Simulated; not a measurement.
# BHO (singlet): wave-function methods side by side at scale of all distances = 1.000, 6-31G

Aim: climb from Hartree-Fock through coupled cluster and multireference methods for BHO (singlet) at one geometry and basis, and see what each rung misses.

Method: 6-31G, core rule «outside noble gas», up to 2 orbitals frozen; program: unnamed code, Gaussian basis.

Plan: UHF; CCSD(T) on RHF; BCCD(T) on RHF; CISD; CCSDT(Q) on RHF; CISDTQ; CCSDTQ on RHF; CASSCF and MRCISD+Q, 2 electrons in 2 orbitals; CASSCF and NEVPT2, 2 electrons in 2 orbitals; CASSCF and MRCISD+Q, 10 electrons in 9 orbitals; CASSCF and MRCISD+Q(relaxed), 10 electrons in 9 orbitals; CASSCF and NEVPT2, 10 electrons in 9 orbitals; Full CI.

20 further runs of the same task are left out: 2 for a mislabelled method, 4 for a known fault of the program, 10 that didn't finish, 4 set aside as unsound or not needed.

**1. The geometry**

The geometry derives from a PBE0/def2-TZVP stationary point (not a proven minimum). All distances are scaled together.

3 atoms, charge 0, spin multiplicity 1.

Atoms are counted from 1 here; the program's logs count them from 0.

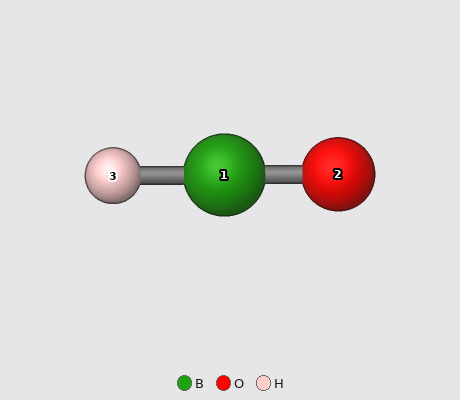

The structure; boron green, oxygen red, hydrogen pink; atoms are numbered from 1 in the order of the file.

In the tables R marks a restricted determinant and U an unrestricted one; 'valence' is the active space of 10 electrons in 9 orbitals; 'pair' is the active space of 2 electrons in 2 orbitals; energies count from the table's Hartree-Fock row.

**2. UHF**

Contents of in.yaml:

```yaml
crystal:
  periodic: [false, false, false]
  atoms:
    - {symbol: B, position_ang: [0.000000, 0.000000, 0.008418]}
    - {symbol: O, position_ang: [0.000000, 0.000000, -1.189543]}
    - {symbol: H, position_ang: [0.000000, 0.000000, 1.181125]}
basis:
  gaussian: {orbitals: 6-31G}
magnetization: {spin_polarized: true, initial_magnetization: 0}
hamiltonian: {xc: hf}
output: {orbitals: {seedname: orbitals}}
```

On the command line:

```console
$ dft run in.yaml --threads 1 --pin off --events-out ev --progress --plain --max-ram 2393MiB
```

Standard output:

```text
Functional definition: HF
  name "HF"
  cite "Fock, Z. Phys. 61, 126 (1930) doi:10.1007/BF01340294"
  parent pbe
  exchange = exact_x
  correlation = 0
233 factors; integrals over basis functions are off by at most 1.9e-4 eV
mean field evaluation 1: about -2720.7081 eV, gradient 2.8e1 eV
mean field evaluation 2: about -2720.7121 eV, gradient 2.8e1 eV
mean field evaluation 4: about -2724.3391 eV, gradient 1.3e0 eV
mean field evaluation 8: about -2724.3604 eV, gradient 5.7e-5 eV
mean field -2724.36037091 eV, -100.1183969931 hartree, gradient 1.6e-5 eV, S^2 0.000000; 0 other end points of the search recorded, 0 dependent functions left out
reference -2724.36037091 eV, -100.1183969931 hartree; 7, 7 occupied and 13, 13 virtual orbitals, 233 factors
Total energy: -2724.36037091 eV, -100.1183969931 hartree
```

It took 0.09 s on 1 thread of Arm Neoverse V1, shared host.

From the report: ⟨S²⟩ of the determinant 0.000 (pure singlet: 0.00).

The unrestricted search falls back on the restricted solution.

**3. CCSD(T) on RHF**

in.yaml, as its differences from that of step 2:

```diff
@@ -8,4 +8,3 @@
   gaussian: {orbitals: 6-31G}
-magnetization: {spin_polarized: true, initial_magnetization: 0}
-hamiltonian: {xc: hf}
-output: {orbitals: {seedname: orbitals}}
+magnetization: {spin_polarized: false}
+correlation: {method: ccsd_t, electrons: outside_noble_gas}
```

The command is unchanged.

Standard output (excerpt; [...] marks lines left out):

```text
Functional definition: HF
  name "HF"
  cite "Fock, Z. Phys. 61, 126 (1930) doi:10.1007/BF01340294"
  parent pbe
[...]
233 factors; integrals over basis functions are off by at most 1.9e-4 eV
[...]
mean field -2724.36037091 eV, -100.1183969931 hartree, gradient 3.0e-6 eV, S^2 0.000000; 0 other end points of the search recorded, 0 dependent functions left out
2 core orbitals not correlated: weight in the atoms' cores, before any rotation towards them, 1.000 or more for the frozen orbitals, at most 0.000 for the correlated occupied ones
reference -2724.36037091 eV, -100.1183969931 hartree; 5, 5 occupied and 13, 13 virtual orbitals, 233 factors
second order -5.24043421 eV of doubles, -0.00000000 eV of singles
cycle   1  -4.90877404 eV  change    3.3e-1 eV  update   1.1e-1
[...]
cycle   9  -5.26529053 eV  change   -1.6e-6 eV  update   6.8e-6
perturbative correction -0.18010157 eV, -0.0066186107 hartree
Total energy: -2729.80576301 eV, -100.3185114619 hartree
```

It took 0.18 s on 1 thread of Arm Neoverse V1, shared host.

From the report: correlation -5.4454 eV; T1 0.024; largest double amplitude 0.08.

**4. BCCD(T) on RHF**

in.yaml, as its differences from that of step 3:

```diff
@@ -9,2 +9,2 @@
 magnetization: {spin_polarized: false}
-correlation: {method: ccsd_t, electrons: outside_noble_gas}
+correlation: {method: bccd_t, electrons: outside_noble_gas}
```

Launched as before.

Standard output (excerpt; [...] marks lines left out):

```text
Functional definition: HF
  name "HF"
  cite "Fock, Z. Phys. 61, 126 (1930) doi:10.1007/BF01340294"
  parent pbe
[...]
233 factors; integrals over basis functions are off by at most 1.9e-4 eV
[...]
mean field -2724.36037091 eV, -100.1183969931 hartree, gradient 3.0e-6 eV, S^2 0.000000; 0 other end points of the search recorded, 0 dependent functions left out
2 core orbitals not correlated: weight in the atoms' cores, before any rotation towards them, 1.000 or more for the frozen orbitals, at most 0.000 for the correlated occupied ones
reference -2724.36037091 eV, -100.1183969931 hartree; 5, 5 occupied and 13, 13 virtual orbitals, 233 factors
second order -5.24043421 eV of doubles, -0.00000000 eV of singles
cycle   1  -4.86043716 eV  change    3.8e-1 eV  update   1.1e-1
[...]
cycle  10  -5.21975463 eV  change    3.1e-6 eV  update   2.2e-6
perturbative correction -0.22869925 eV, -0.0084045424 hartree
Total energy: -2729.80882478 eV, -100.3186239799 hartree
```

It took 0.21 s on 1 thread of Arm Neoverse V1, shared host.

From the report: correlation -5.4485 eV; largest double amplitude 0.08.

**5. CISD**

in.yaml, as its differences from that of step 4:

```diff
@@ -8,3 +8,2 @@
   gaussian: {orbitals: 6-31G}
-magnetization: {spin_polarized: false}
-correlation: {method: bccd_t, electrons: outside_noble_gas}
+correlation: {active_space: {ras: {orbitals: [5, 0, 13], electrons: 10, max_holes: 2, max_particles: 2}, fixed_orbitals: true}}
```

Same command.

Standard output:

```text
Functional definition: HF
  name "HF"
  cite "Fock, Z. Phys. 61, 126 (1930) doi:10.1007/BF01340294"
  parent pbe
  exchange = exact_x
  correlation = 0
233 factors; integrals over basis functions are off by at most 1.9e-4 eV
mean field evaluation 1: about -2720.7081 eV, gradient 4.0e1 eV
mean field evaluation 2: about -2720.7121 eV, gradient 4.0e1 eV
mean field evaluation 4: about -2724.3391 eV, gradient 1.9e0 eV
mean field evaluation 8: about -2724.3604 eV, gradient 6.0e-5 eV
mean field -2724.36037091 eV, -100.1183969931 hartree, gradient 3.0e-6 eV, S^2 0.000000; 0 other end points of the search recorded, 0 dependent functions left out
reference -2724.36037091 eV, -100.1183969931 hartree; 7, 7 occupied and 13, 13 virtual orbitals, 233 factors
state -2729.30889214 eV, -100.3002517940 hartree
Total energy: -2729.30889214 eV, -100.3002517940 hartree
```

It took 0.45 s on 1 thread of Arm Neoverse V1, shared host.

From the report: 1,764 determinants.

**6. CCSDT(Q) on RHF**

in.yaml, as its differences from that of step 5:

```diff
@@ -8,2 +8,3 @@
   gaussian: {orbitals: 6-31G}
-correlation: {active_space: {ras: {orbitals: [5, 0, 13], electrons: 10, max_holes: 2, max_particles: 2}, fixed_orbitals: true}}
+magnetization: {spin_polarized: false}
+correlation: {method: ccsdt_q, electrons: outside_noble_gas}
```

Same command.

Standard output (excerpt; [...] marks lines left out):

```text
Functional definition: HF
  name "HF"
  cite "Fock, Z. Phys. 61, 126 (1930) doi:10.1007/BF01340294"
  parent pbe
[...]
388 factors; integrals over basis functions are off by at most 1.2e-7 eV
[...]
mean field -2724.36048007 eV, -100.1184010046 hartree, gradient 3.0e-6 eV, S^2 0.000000; 0 other end points of the search recorded, 0 dependent functions left out
2 core orbitals not correlated: weight in the atoms' cores, before any rotation towards them, 1.000 or more for the frozen orbitals, at most 0.000 for the correlated occupied ones
reference -2724.36048007 eV, -100.1184010046 hartree; 5, 5 occupied and 13, 13 virtual orbitals, 388 factors
second order -5.24050039 eV of doubles, -0.00000000 eV of singles
cycle   1  -4.90880973 eV  change    3.3e-1 eV  update   1.2e-1
[...]
cycle  14  -5.46114593 eV  change   -2.6e-7 eV  update   2.3e-7
perturbative correction -0.01867175 eV, -0.0006861742 hartree
Total energy: -2729.84029775 eV, -100.3197805901 hartree
```

It took 0.66 s on 1 thread of Arm Neoverse V1, shared host.

From the report: correlation -5.4798 eV; T1 0.020; largest double amplitude 0.09.

**7. CISDTQ**

in.yaml, as its differences from that of step 6:

```diff
@@ -8,3 +8,2 @@
   gaussian: {orbitals: 6-31G}
-magnetization: {spin_polarized: false}
-correlation: {method: ccsdt_q, electrons: outside_noble_gas}
+correlation: {active_space: {ras: {orbitals: [5, 0, 13], electrons: 10, max_holes: 4, max_particles: 4}, fixed_orbitals: true}}
```

Launched as before.

Standard output:

```text
Functional definition: HF
  name "HF"
  cite "Fock, Z. Phys. 61, 126 (1930) doi:10.1007/BF01340294"
  parent pbe
  exchange = exact_x
  correlation = 0
233 factors; integrals over basis functions are off by at most 1.9e-4 eV
mean field evaluation 1: about -2720.7081 eV, gradient 4.0e1 eV
mean field evaluation 2: about -2720.7121 eV, gradient 4.0e1 eV
mean field evaluation 4: about -2724.3391 eV, gradient 1.9e0 eV
mean field evaluation 8: about -2724.3604 eV, gradient 6.0e-5 eV
mean field -2724.36037091 eV, -100.1183969931 hartree, gradient 3.0e-6 eV, S^2 0.000000; 0 other end points of the search recorded, 0 dependent functions left out
reference -2724.36037091 eV, -100.1183969931 hartree; 7, 7 occupied and 13, 13 virtual orbitals, 233 factors
state -2729.80507834 eV, -100.3184863008 hartree
Total energy: -2729.80507834 eV, -100.3184863008 hartree
```

Wall time 2.3 s (1 thread of Arm Neoverse V1, shared host).

From the report: 276,306 determinants.

**8. CCSDTQ on RHF**

in.yaml, as its differences from that of step 7:

```diff
@@ -8,2 +8,3 @@
   gaussian: {orbitals: 6-31G}
-correlation: {active_space: {ras: {orbitals: [5, 0, 13], electrons: 10, max_holes: 4, max_particles: 4}, fixed_orbitals: true}}
+magnetization: {spin_polarized: false}
+correlation: {method: ccsdtq, electrons: outside_noble_gas}
```

The command is unchanged.

Standard output (excerpt; [...] marks lines left out):

```text
Functional definition: HF
  name "HF"
  cite "Fock, Z. Phys. 61, 126 (1930) doi:10.1007/BF01340294"
  parent pbe
[...]
388 factors; integrals over basis functions are off by at most 1.2e-7 eV
[...]
mean field -2724.36048007 eV, -100.1184010046 hartree, gradient 3.0e-6 eV, S^2 0.000000; 0 other end points of the search recorded, 0 dependent functions left out
2 core orbitals not correlated: weight in the atoms' cores, before any rotation towards them, 1.000 or more for the frozen orbitals, at most 0.000 for the correlated occupied ones
reference -2724.36048007 eV, -100.1184010046 hartree; 5, 5 occupied and 13, 13 virtual orbitals, 388 factors
second order -5.24050039 eV of doubles, -0.00000000 eV of singles
cycle   1  -4.90880990 eV  change    3.3e-1 eV  update   1.2e-1
[...]
cycle  14  -5.47582148 eV  change   -9.5e-7 eV  update   7.0e-7
Total energy: -2729.83630155 eV, -100.3196337324 hartree
```

It took 7 s on 1 thread of Arm Neoverse V1, shared host.

From the report: correlation -5.4758 eV; T1 0.020; largest double amplitude 0.09.

**9. CASSCF and MRCISD+Q, 2 electrons in 2 orbitals**

in.yaml, as its differences from that of step 8:

```diff
@@ -8,3 +8,2 @@
   gaussian: {orbitals: 6-31G}
-magnetization: {spin_polarized: false}
-correlation: {method: ccsdtq, electrons: outside_noble_gas}
+correlation: {method: fic_mrcisd_q, electrons: outside_noble_gas, active_space: {window: {electrons: 2, orbitals: 2}}}
```

Same command.

Standard output (excerpt; [...] marks lines left out):

```text
Functional definition: HF
  name "HF"
  cite "Fock, Z. Phys. 61, 126 (1930) doi:10.1007/BF01340294"
  parent pbe
[...]
233 factors; integrals over basis functions are off by at most 1.9e-4 eV
[...]
mean field -2724.36037091 eV, -100.1183969931 hartree, gradient 3.0e-6 eV, S^2 0.000000; 0 other end points of the search recorded, 0 dependent functions left out
reference -2724.36037091 eV, -100.1183969931 hartree; 7, 7 occupied and 13, 13 virtual orbitals, 233 factors
state -2724.99330910 eV, -100.1416570427 hartree
contracted CI cycle   1: correlation 0.00000000 eV, 0.0000000000 hartree, residual 1.92e1 eV
contracted CI cycle   2: correlation -4.08540884 eV, -0.1501360058 hartree, residual 4.22e0 eV
contracted CI cycle   3: correlation -4.38787879 eV, -0.1612515715 hartree, residual 1.27e0 eV
contracted CI cycle   4: correlation -4.41464719 eV, -0.1622352920 hartree, residual 3.66e-1 eV
contracted CI cycle   5: correlation -4.41707668 eV, -0.1623245740 hartree, residual 1.22e-1 eV
contracted CI cycle   6: correlation -4.41732008 eV, -0.1623335189 hartree, residual 4.15e-2 eV
contracted CI cycle   7: correlation -4.41734974 eV, -0.1623346086 hartree, residual 1.38e-2 eV
contracted CI cycle   8: correlation -4.41735353 eV, -0.1623347482 hartree, residual 5.60e-3 eV
contracted CI cycle   9: correlation -4.41735414 eV, -0.1623347705 hartree, residual 2.19e-3 eV
contracted CI cycle  10: correlation -4.41735422 eV, -0.1623347735 hartree, residual 6.36e-4 eV
state -2724.99330910 eV, -100.1416570427 hartree; corrected -2729.72611585 eV, -100.3155844825 hartree
Total energy: -2729.72611585 eV, -100.3155844825 hartree
```

It took 0.3 s on 1 thread of Arm Neoverse V1, shared host.

From the report: 4 determinants; active occupations 1.96, 0.04.

(Continued in part 2 of 2.)
